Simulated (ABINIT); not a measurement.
**Quasiparticle gap of CaF2 (Fluorite) in ABINIT**

How does a plane-wave GW calculation on CaF2 (Fluorite) run from the first input to the gap?

Program: ABINIT 10.8.3. Level of theory: PBE and many-body steps on it, plane waves. Results are calculated unless marked as measured.

## (1) The structure

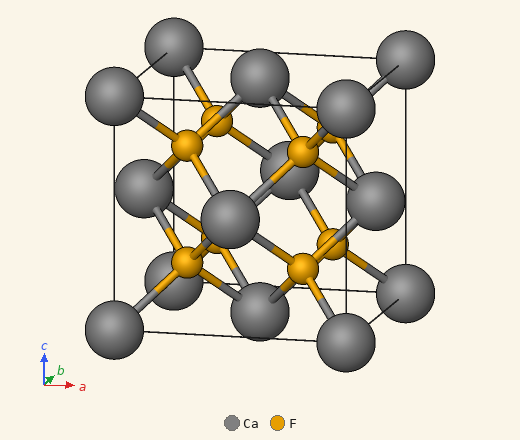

Start, viewed slightly off an axis; calcium grey, fluorine orange. This picture shows the conventional cell, with its axes. Some periodic images of atoms are drawn too.

The cell and positions come from the Crystallography Open Database and are kept as given unless a step says otherwise.

## (2) Ground state

This step: ABINIT 10.8.3; DFT, PBE, plane waves, norm-conserving pseudopotentials.

The ground-state density comes first.

run.abi

```
acell 3*1.0 Angstrom
rprim 
  -0.000000000000 2.731000000000 2.731000000000
  2.731000000000 0.000000000000 2.731000000000
  2.731000000000 2.731000000000 -0.000000000000
ntypat 2
znucl 20 9
natom 3
typat 1 2 2
xred 
  0.000000000000 0.000000000000 0.000000000000
  0.250000000000 0.250000000000 0.250000000000
  0.750000000000 0.750000000000 0.750000000000
pp_dirpath "pseudos"
pseudos "Ca.upf, F.upf"
ecut 36
ngkpt 6 6 6
nshiftk 1
shiftk 0 0 0
kptopt 1
chksymbreak 0
nband 17
occopt 1
tolvrs 1e-10
nstep 60
prtwf 0
optforces 0
optstress 0
indata_prefix "in"
outdata_prefix "out"
tmpdata_prefix "tmp"
```

Command:

```console
$ OMP_NUM_THREADS=1 mpirun -n 4 abinit run.abi > log
```

Numbers of over 12 decimals in the logs are rounded to 6 here.

The program printed:

```text
.Version 10.8.3 of ABINIT. v10.8.2 released Aug 2026.

 Symmetries : space group Fm -3 m (#225); Bravais cF (face-center cubic)
================================================================================
 Values of the parameters that define the memory need of the present run
     intxc =       0    ionmov =       0      iscf =       7    lmnmax =       6
     lnmax =       6     mgfft =      40  mpssoang =       3    mqgrid =    3001
     natom =       3  nloc_mem =       1    nspden =       1   nspinor =       1
    nsppol =       1      nsym =      48    n1xccc =    2501    ntypat =       2
    occopt =       1   xclevel =       2
-    mband =          17        mffmem =           1         mkmem =           4
       mpw =        2858          nfft =       64000          nkpt =          16
================================================================================
  Rough estimation (10% accuracy) of disk space for files :
================================================================================

--------------------------------------------------------------------------------
------------- Echo of variables that govern the present computation ------------
--------------------------------------------------------------------------------
 -outvars: echo values of preprocessed input variables --------
            acell      1.8897261259E+00  1.8897261259E+00  1.8897261259E+00 Bohr

      chksymbreak           0
             ecut      3.60000000E+01 Hartree
-          fftalg         312

              ixc     -101130
              kpt      0.00000000E+00  0.00000000E+00  0.00000000E+00
                       1.66666667E-01  0.00000000E+00  0.00000000E+00
                       3.33333333E-01  0.00000000E+00  0.00000000E+00
                       5.00000000E-01  0.00000000E+00  0.00000000E+00
                       1.66666667E-01  1.66666667E-01  0.00000000E+00
                       3.33333333E-01  1.66666667E-01  0.00000000E+00
                       5.00000000E-01  1.66666667E-01  0.00000000E+00
                      -3.33333333E-01  1.66666667E-01  0.00000000E+00
                      -1.66666667E-01  1.66666667E-01  0.00000000E+00
   [... 5 further rows ...]
                      -3.33333333E-01  3.33333333E-01  1.66666667E-01
                      -3.33333333E-01  5.00000000E-01  1.66666667E-01
         kptrlatt        6    0    0      0    6    0      0    0    6
          kptrlen      4.37911969E+01
P           mkmem           4
            natom           3
            nband          17
            ngfft          40      40      40
             nkpt          16
            nstep          60
             nsym          48
           ntypat           2
              occ      2.000000  2.000000  2.000000  2.000000  2.000000  2.000000
                       2.000000  2.000000  2.000000  2.000000  2.000000  2.000000
                       0.000000  0.000000  0.000000  0.000000  0.000000
        optforces           0
        optstress           0
            prtwf           0
            rprim     -0.0000000000E+00  2.7310000000E+00  2.7310000000E+00
[...]
spgroup         225

           tolvrs      1.00000000E-10

             xred      0.0000000000E+00  0.0000000000E+00  0.0000000000E+00
[...]
znucl       20.00000    9.00000

================================================================================

 chkinp: Checking input parameters for consistency.

================================================================================
== DATASET  1 ==================================================================
-   mpi_nproc: 4, omp_nthreads: 1 (-1 if OMP is not activated)

--- !DatasetInfo
iteration_state: {dtset: 1, }
dimensions: {natom: 3, nkpt: 16, mband: 17, nsppol: 1, nspinor: 1, nspden: 1, mpw: 2858, }
cutoff_energies: {ecut:  36.0, pawecutdg:  -1.0, }
electrons: {nelect:   2.40000000E+01, charge:   0.00000000E+00, occopt:   1.00000000E+00, tsmear:   1.00000000E-02, }

 Real(R)+Recip(G) space primitive vectors, cartesian coordinates (Bohr,Bohr^-1):
 R(1)=  0.0000000  5.1608420  5.1608420  G(1)= -0.0968834  0.0968834  0.0968834
 R(2)=  5.1608420  0.0000000  5.1608420  G(2)=  0.0968834 -0.0968834  0.0968834
 R(3)=  5.1608420  5.1608420  0.0000000  G(3)=  0.0968834  0.0968834 -0.0968834
 Unit cell volume ucvol=  2.7491073E+02 bohr^3
 Angles (23,13,12)=  6.00000000E+01  6.00000000E+01  6.00000000E+01 degrees

 getcut: wavevector=  0.0000  0.0000  0.0000  ngfft=  40  40  40
         ecut(hartree)=     36.000   => boxcut(ratio)=   2.02912

--- Pseudopotential description ------------------------------------------------
- Ca Generated using ONCVPSP code by D. R. Hamann
- 20.00000  10.00000  171031                  znucl, zion, pspdat
12 -101130 2 -1 1766                          pspcod,pspxc,lmax,lloc,mmax
     nproj     2     2     2
  pspatm : epsatm=   12.33471919
         --- l  ekb(1:nproj) -->
[...]
pspatm: atomic psp has been read  and splines computed

- F Generated using ONCVPSP code by D. R. Hamann
-  9.00000   7.00000  171031                  znucl, zion, pspdat
12 -101130 2 -1 832                           pspcod,pspxc,lmax,lloc,mmax
     nproj     2     2     1
  pspatm : epsatm=    4.87625608
         --- l  ekb(1:nproj) -->
[...]
2   -2.441503
 pspatm: atomic psp has been read  and splines computed

   5.30093553E+02                                ecore*ucvol(ha*bohr**3)
--------------------------------------------------------------------------------

_setup2: Arith. and geom. avg. npw (full set) are    2834.199    2834.169

================================================================================

--- !BeginCycle
iteration_state: {dtset: 1, }
solver: {iscf: 7, nstep: 60, nline: 4, wfoptalg: 0, }
tolerances: {tolvrs: 1.00E-10, }

     iter   Etot(hartree)      deltaE(h)  residm     vres2
 ETOT  1  -88.154865761031    -8.815E+01 8.809E-02 2.741E+02
 ETOT  2  -88.178871974641    -2.401E-02 5.204E-02 3.053E+02
 ETOT  3  -88.283308138808    -1.044E-01 4.889E-03 5.949E+00
 ETOT  4  -88.284721903224    -1.414E-03 2.727E-03 1.712E-01
 ETOT  5  -88.284735409524    -1.351E-05 2.334E-03 1.300E-02
 ETOT  6  -88.284736052255    -6.427E-07 5.783E-03 3.836E-04
 ETOT  7  -88.284736062088    -9.832E-09 1.897E-03 4.369E-06
 ETOT  8  -88.284736063206    -1.119E-09 3.032E-03 6.264E-08
 ETOT  9  -88.284736063219    -1.276E-11 6.302E-04 3.478E-09
 ETOT 10  -88.284736063216     3.212E-12 8.414E-04 4.482E-11

 At SCF step   10       vres2   =  4.48E-11 < tolvrs=  1.00E-10 =>converged.

--- !ResultsGS
iteration_state: {dtset: 1, }
comment   : Summary of ground state results
lattice_vectors:
- [ -0.0000000,   5.1608420,   5.1608420, ]
- [  5.1608420,   0.0000000,   5.1608420, ]
- [  5.1608420,   5.1608420,  -0.0000000, ]
lattice_lengths: [   7.29853,    7.29853,    7.29853, ]
lattice_angles: [ 60.000,  60.000,  60.000, ] # degrees, (23, 13, 12)
lattice_volume:   2.7491073E+02
convergence: {deltae:  3.212E-12, res2:  4.482E-11, residm:  8.414E-04, diffor:  0.000E+00, }
etotal    :  -8.82847361E+01
entropy   :   0.00000000E+00
fermie    :   4.44485800E-02
cartesian_stress_tensor: null
pressure_GPa: null
xred      :
- [  0.0000E+00,   0.0000E+00,   0.0000E+00, Ca]
- [  2.5000E-01,   2.5000E-01,   2.5000E-01,  F]
- [  7.5000E-01,   7.5000E-01,   7.5000E-01,  F]
cartesian_forces: null
force_length_stats: {min: null, max: null, mean: null, }

 Integrated electronic density in atomic spheres:
 ------------------------------------------------
 Atom  Sphere_radius  Integrated_density
[...]
2        2.00000          7.07180361
    3        2.00000          7.07180361
================================================================================

 ----iterations are completed or convergence reached----

 Mean square residual over all n,k,spin=   73.289E-07; max=  84.140E-05
 reduced coordinates (array xred) for    3 atoms
       0.000000000000      0.000000000000      0.000000000000
       0.250000000000      0.250000000000      0.250000000000
       0.750000000000      0.750000000000      0.750000000000
 rms dE/dt=  0.0000E+00; max dE/dt=  0.0000E+00; dE/dt below (all hartree)
    1       0.000000000000      0.000000000000      0.000000000000
    2       0.000000000000      0.000000000000      0.000000000000
    3       0.000000000000      0.000000000000      0.000000000000

 cartesian coordinates (angstrom) at end:
    1      0.000000     0.000000     0.000000
    2      1.365500     1.365500     1.365500
    3      4.096500     4.096500     4.096500
 length scales=  1.889726125908  1.889726125908  1.889726125908 bohr
              =  1.000000000000  1.000000000000  1.000000000000 angstroms
 prteigrs : about to open file out_EIG
 Fermi (or HOMO) energy (hartree) =   0.04445   Average Vxc (hartree)=  -0.35627
 Eigenvalues (hartree) for nkpt=  16  k points:
 kpt#   1, nband= 17, wtk=  0.00463, kpt=  0.0000  0.0000  0.0000 (reduced coord)
  -1.27968   -0.68522   -0.65691   -0.57890   -0.57890   -0.57890   -0.03237   -0.03237
  -0.03237    0.03516    0.03516    0.03516    0.31390    0.38217    0.38217    0.45720
   0.45720
 prteigrs : prtvol=0 or 1, do not print more k-points.

--- !EnergyTerms
iteration_state     : {dtset: 1, }
comment             : Components of total free energy in Hartree
kinetic             :  4.57674087367182E+01
hartree             :  2.24567023832731E+01
xc                  : -1.85392509793916E+01
Ewald energy        : -6.00259886384456E+01
psp_core            :  1.92823882838467E+00
local_psp           : -7.79686075591100E+01
non_local_psp       : -1.90323883464443E+00
total_energy        : -8.82847360632157E+01
total_energy_eV     : -2.40235005264065E+03
band_energy         : -8.70401713979713E+00

== END DATASET(S) ==============================================================
================================================================================

 -outvars: echo values of variables after computation  --------
           etotal     -8.8284736063E+01
            nband          17
             nkpt          16
          spgroup         225
 [... the other variables as echoed above ...]

 Calculation completed.
```

Wall time 11 s (4 MPI ranks of Intel Xeon 6975P-C (Granite Rapids), shared host); peak memory 0.32 GiB; 38 s of CPU time.

Numbers from this step:

| Quantity | Value |
| --- | --- |
| total energy | -2402.3501 eV |
| gap | 7.332 eV |
| k of the valence top | 0.5, 0.5, 0 |
| k of the conduction bottom | 0, 0, 0 |
| least direct gap | 7.585 eV |

The gap is indirect, with the least direct gap 0.25 eV higher.

(Part 1 of 3 ends here.)

[Paths, hosts, dates, memory and timing lines, banners, echoed tables and standing remarks are left out of the program output.]

[Logs are printed without paths, hosts, clocks, repeated set-up lines and the standing remarks that a program may print on its own settings, such as how far it seeks lower states.]

[Runs of the session that timed out or met a known fault of the program may be left out.]

[Hosts, paths, dates, database ids (printed as entryN), source tags and the programs' standing remarks are cut or masked in the printed files.]

[G0W0 gaps are taken among the corrected bands and points alone; a level outside them can change the order at an edge.]

[Where the unnamed code stands beside ABINIT at settings called matched, ABINIT's density can come from a denser mesh and the files from another edition; pairs whose starting gaps differed by over 0.03 eV were left out, so agreement reads better than it is.]
